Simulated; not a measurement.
# Resistance of the fcc Cu(111) / fcc Al(111) interface, two mixed layers, 2x2, part 2 of 2

Aim: the specific resistance of the fcc Cu(111) / fcc Al(111) interface, two mixed layers, 2x2. Experiment: current-perpendicular-to-plane resistances of sputtered multilayers at 4.2 K give 2AR = 2.15 ± 0.4 fΩ m² (J. Bass, CPP magnetoresistance of magnetic multilayers: a critical review, arXiv:1511.07387 (2015), Table 10). Those interfaces are textured, rough and intermixed over some layers.

unnamed code; plane-wave DFT, PBE, PAW files; ballistic transport by layer matching (Landauer), zero bias.

So far, transmission per spin nearest the Fermi level: step 2 (transmission: mixed layers, first draw) 2.75.

## 4. Transmission: mixed layers, second draw, draw 5

This step: plane-wave DFT, PBE, PAW files; ballistic transport by layer matching (Landauer), zero bias.

System of this step: fcc Cu(111) / fcc Al(111) interface, two mixed layers, 2x2. The cell holds 72 atoms: 36 Cu and 36 Al. Cell: a = 5.419 Å, b = 5.419 Å, c = 40.199 Å, α = 90.0°, β = 90.0°, γ = 120.0°. It derives from Cu and Al. Regions: Cu, 36 atoms (34 Cu and 2 Al); Al, 36 atoms (2 Cu and 34 Al). The structure's axis is c.

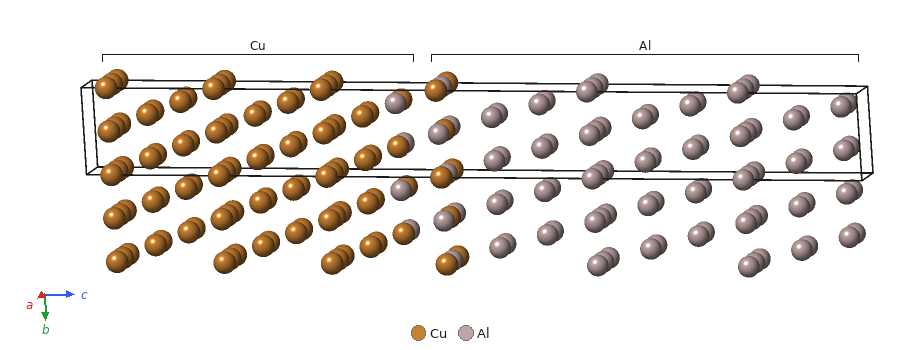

The cell of this step (copper orange, aluminium light grey). 1×2×1 cells are drawn. Some periodic images of atoms are drawn too.

Contents of input.yaml:

```yaml
crystal:
  lattice:
    - [5.4185097668, 0.0, 0.0]
    - [-2.7092548834, 4.6925671087, 0.0]
    - [0.0, 0.0, 40.199172872]
  atoms:
    - { symbol: Cu, position: [0.0, 0.0, 0.0248761337] }
    - { symbol: Cu, position: [0.0, 0.5, 0.0248761337] }
    - { symbol: Cu, position: [0.5, 0.0, 0.0248761337] }
    - { symbol: Cu, position: [0.5, 0.5, 0.0248761337] }
    - { symbol: Cu, position: [0.1666666667, 0.3333333333, 0.0710932686] }
    - { symbol: Cu, position: [0.1666666667, 0.8333333333, 0.0710932686] }
    - { symbol: Cu, position: [0.6666666667, 0.3333333333, 0.0710932686] }
    - { symbol: Cu, position: [0.6666666667, 0.8333333333, 0.0710932686] }
    - { symbol: Cu, position: [0.3333333333, 0.1666666667, 0.1173104034] }
    - { symbol: Cu, position: [0.3333333333, 0.6666666667, 0.1173104034] }
    - { symbol: Cu, position: [0.8333333333, 0.1666666667, 0.1173104034] }
    - { symbol: Cu, position: [0.8333333333, 0.6666666667, 0.1173104034] }
    - { symbol: Cu, position: [0.0, 0.0, 0.1635275382] }
    - { symbol: Cu, position: [0.0, 0.5, 0.1635275382] }
    - { symbol: Cu, position: [0.5, 0.0, 0.1635275382] }
    - { symbol: Cu, position: [0.5, 0.5, 0.1635275382] }
    - { symbol: Cu, position: [0.1666666667, 0.3333333333, 0.209744673] }
    - { symbol: Cu, position: [0.1666666667, 0.8333333333, 0.209744673] }
    - { symbol: Cu, position: [0.6666666667, 0.3333333333, 0.209744673] }
    - { symbol: Cu, position: [0.6666666667, 0.8333333333, 0.209744673] }
    - { symbol: Cu, position: [0.3333333333, 0.1666666667, 0.2559618079] }
    - { symbol: Cu, position: [0.3333333333, 0.6666666667, 0.2559618079] }
    - { symbol: Cu, position: [0.8333333333, 0.1666666667, 0.2559618079] }
    - { symbol: Cu, position: [0.8333333333, 0.6666666667, 0.2559618079] }
    - { symbol: Cu, position: [0.0, 0.0, 0.3021789427] }
    - { symbol: Cu, position: [0.0, 0.5, 0.3021789427] }
    - { symbol: Cu, position: [0.5, 0.0, 0.3021789427] }
    - { symbol: Cu, position: [0.5, 0.5, 0.3021789427] }
    - { symbol: Cu, position: [0.1666666667, 0.3333333333, 0.3483960775] }
    - { symbol: Cu, position: [0.1666666667, 0.8333333333, 0.3483960775] }
    - { symbol: Cu, position: [0.6666666667, 0.3333333333, 0.3483960775] }
    - { symbol: Cu, position: [0.6666666667, 0.8333333333, 0.3483960775] }
    - { symbol: Cu, position: [0.3333333333, 0.1666666667, 0.3946132123] }
    - { symbol: Al, position: [0.3333333333, 0.6666666667, 0.3946132123] }
    - { symbol: Al, position: [0.8333333333, 0.1666666667, 0.3946132123] }
    - { symbol: Cu, position: [0.8333333333, 0.6666666667, 0.3946132123] }
    - { symbol: Cu, position: [0.0, 0.0, 0.4501687679] }
    - { symbol: Al, position: [0.0, 0.5, 0.4501687679] }
    - { symbol: Al, position: [0.5, 0.0, 0.4501687679] }
    - { symbol: Cu, position: [0.5, 0.5, 0.4501687679] }
    - { symbol: Al, position: [0.1666666667, 0.3333333333, 0.5150627442] }
    - { symbol: Al, position: [0.1666666667, 0.8333333333, 0.5150627442] }
    - { symbol: Al, position: [0.6666666667, 0.3333333333, 0.5150627442] }
    - { symbol: Al, position: [0.6666666667, 0.8333333333, 0.5150627442] }
    - { symbol: Al, position: [0.3333333333, 0.1666666667, 0.5799567205] }
    - { symbol: Al, position: [0.3333333333, 0.6666666667, 0.5799567205] }
    - { symbol: Al, position: [0.8333333333, 0.1666666667, 0.5799567205] }
    - { symbol: Al, position: [0.8333333333, 0.6666666667, 0.5799567205] }
    - { symbol: Al, position: [0.0, 0.0, 0.6448506967] }
    - { symbol: Al, position: [0.0, 0.5, 0.6448506967] }
    - { symbol: Al, position: [0.5, 0.0, 0.6448506967] }
    - { symbol: Al, position: [0.5, 0.5, 0.6448506967] }
    - { symbol: Al, position: [0.1666666667, 0.3333333333, 0.709744673] }
    - { symbol: Al, position: [0.1666666667, 0.8333333333, 0.709744673] }
    - { symbol: Al, position: [0.6666666667, 0.3333333333, 0.709744673] }
    - { symbol: Al, position: [0.6666666667, 0.8333333333, 0.709744673] }
    - { symbol: Al, position: [0.3333333333, 0.1666666667, 0.7746386493] }
    - { symbol: Al, position: [0.3333333333, 0.6666666667, 0.7746386493] }
    - { symbol: Al, position: [0.8333333333, 0.1666666667, 0.7746386493] }
    - { symbol: Al, position: [0.8333333333, 0.6666666667, 0.7746386493] }
    - { symbol: Al, position: [0.0, 0.0, 0.8395326256] }
    - { symbol: Al, position: [0.0, 0.5, 0.8395326256] }
    - { symbol: Al, position: [0.5, 0.0, 0.8395326256] }
    - { symbol: Al, position: [0.5, 0.5, 0.8395326256] }
    - { symbol: Al, position: [0.1666666667, 0.3333333333, 0.9044266019] }
    - { symbol: Al, position: [0.1666666667, 0.8333333333, 0.9044266019] }
    - { symbol: Al, position: [0.6666666667, 0.3333333333, 0.9044266019] }
    - { symbol: Al, position: [0.6666666667, 0.8333333333, 0.9044266019] }
    - { symbol: Al, position: [0.3333333333, 0.1666666667, 0.9693205782] }
    - { symbol: Al, position: [0.3333333333, 0.6666666667, 0.9693205782] }
    - { symbol: Al, position: [0.8333333333, 0.1666666667, 0.9693205782] }
    - { symbol: Al, position: [0.8333333333, 0.6666666667, 0.9693205782] }
kpoints:
  mp_grid: { grid: [5, 5, 1] }
hamiltonian:
  xc: pbe
scf:
  occupations: { method: fermi_dirac, width: 0.1 }
output:
  transmission:
    leads: [[12, 16], [52, 56]]
    kmesh: [16, 16]
    e_range: [-0.06, 0.06]
    de: 0.04
  write_potential: true
  write_density: true
  volumetric_format: npy
```

Started as:

```console
> dft run input.yaml --threads 4 --pin off --max-ram 15360MiB --backend cpu --events-out ev --progress --plain --runs-dir out
```

Numbers of over 12 decimals in the logs are rounded to 6 here.

Log:

```text
[...]
Crystal: 72 atoms, lattice volume = 1022.133 Å³
Basis set: ecut = 420 eV, 19881 PW (Γ)
Bands: 476, of which v1, the nominal top of the filled ones, is band 396 counted from 1 (395 counted from 0)
Symmetry: 4 space group operations
[...]
k-points: 9 of 25 (time reversal used)
[...]
SCF iter   1: F=—  HF=-257852.676484 eV  |F-HF|=—  |Δ(HF+E_count)|=         —  Δρ=3.73e-3  dr2=1.06e1  ethr=1.77e-3  ⟨swp⟩=5.3  Hψ=16133  notcnv=0  defer=250
[...]
SCF iter  12: F=-257852.609150 eV  HF=-257852.609150 eV  |F-HF|=2.13e-8  |Δ(HF+E_count)|=   1.83e-9  Δρ=6.89e-7  dr2=1.85e-8  ethr=1.26e-11  ⟨swp⟩=10.4  Hψ=16447  notcnv=0
SCF 1 converged in 12 iterations: F = -257852.609150 eV  dr2 = 1.85e-8
[...]
transmission: 238 of 2336 steps passed
transmission: 470 of 2336 steps passed
[...]
transmission: 2336 of 2336 steps passed
SCF converged after 12 iterations
Free energy (F): -257852.609150 eV
[...]
Internal energy: -257851.820357 eV  (E = F + TS)
E sigma→0 (E₀):  -257852.214754 eV
Entropy (-TS):   -0.788793 eV (-10.955 meV/atom)
Fermi energy:    11.601237 eV
[...]
--- Band table (eV; the first three rows and the last of 9) ---
  k-point 0: bands = [... 392 lower, 10.7353, 10.7658, 10.8067, 11.0769, 11.0974, 11.1023, 11.1109, 11.1398, ... 76 higher]
  k-point 1: bands = [... 392 lower, 10.9714, 11.0032, 11.0522, 11.0862, 11.0918, 11.1844, 11.2627, 11.3093, ... 76 higher]
  k-point 2: bands = [... 392 lower, 11.5997, 11.7471, 11.7507, 11.8066, 11.8898, 11.9706, 11.9987, 12.1567, ... 76 higher]
  k-point 8: bands = [... 392 lower, 11.7063, 11.7197, 11.7372, 11.8006, 11.8051, 11.9572, 11.9864, 12.1281, ... 76 higher]
--- Transmission ---
  basis      : 223 plane waves across, 32 finite elements along
  points     : 73, standing for a mesh of 16 x 16
[...]
channels       : 3.718750e0 a spin
[...]
channels       : 4.738281e0 a spin
[...]
junction   : crystal 0 to crystal 1, 8.20 to 27.92 Å
    transmission   : 2.732206e0 a spin
[...]
```

It took 14 min on 4 threads of Arm Neoverse V1, shared host; peak memory 8.9 GiB.

Numbers from this step:

| Quantity | Value |
| --- | --- |
| free energy | -257852.6092 eV |
| energy at zero smearing | -257852.2148 eV |
| Fermi energy | 11.60 eV |
| transmission per spin nearest the Fermi level | 2.732 |
| step of the lead's potential | 7.1 meV |

Per spin. The transmission, zone mean by energy, zero at the Fermi level:

| energy (eV) | transmission, zone mean |
| --- | --- |
| -0.0600 | 2.68 |
| -0.0200 | 2.73 |
| 0.0200 | 2.73 |
| 0.0600 | 2.73 |

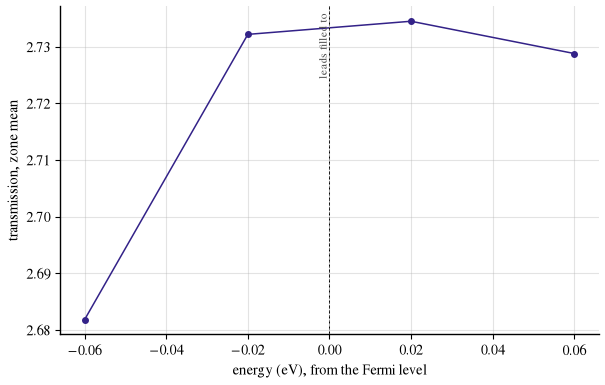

Transmission, zone mean, plotted against energy.

Over the solved energies the transmission per spin lies between 2.68 and 2.73, out of 3.68 channels of the lead on average (up to 3.72).

## 5. Resistance: mixed layers, second draw

This step: plane-wave DFT, PBE, PAW files; ballistic transport by layer matching (Landauer), zero bias; specific resistance of one interface, 1/T less the mean of the leads' 1/N.

Numbers from this step:

| Quantity | Value |
| --- | --- |
| area resistance | 0.4184 fΩ m² |
| T over the leads' mean channel count | 0.6422 |
| twice the interface resistance (2AR, or 2AR* for magnets) | 0.8369 fΩ m² |

Twice the interface resistance is 0.837 fΩ m² here, against 0.828 in the first run; 64.2 % of the two leads' mean channel count pass, 64.5 % before.

## 6. What came out

```json
{
  "2AR, mixed layers, first draw": "0.828 fΩ m²",
  "2AR, mixed layers, second draw": "0.837 fΩ m²",
  "twice the interface resistance (2AR, or 2AR* for magnets), measured": "2.15 fΩ m² at 4.2 K (measured, sputtered multilayers; J. Bass, CPP magnetoresistance of magnetic multilayers: a critical review, arXiv:1511.07387 (2015), Table 10)"
}
```

One interface gives 2AR = 0.828 fΩ m² (mixed layers, first draw). The misfit of 11.3 % is shared out in plane at constant volume, which leaves both metals far from their own cubic or hexagonal shape; the values belong to these strained forms. The two draws give 0.83 and 0.84 fΩ m². Against the measured 2.15 fΩ m², mixed layers, first draw gives 0.828, a ratio of 0.39: a clear miss. A misfit of 11.3 % forced into one lattice distorts both Fermi surfaces, while real films relax by dislocations. The formula assumes diffuse scattering between interfaces; layers sit on ideal sites at each metal's own atomic volume.

[Logs are printed without paths, hosts, clocks, repeated set-up lines and the standing remarks that a program may print on its own settings, such as how far it seeks lower states.]

[Hosts, paths, dates, database ids (printed as entryN), source tags and the programs' standing remarks are cut or masked in the printed files.]
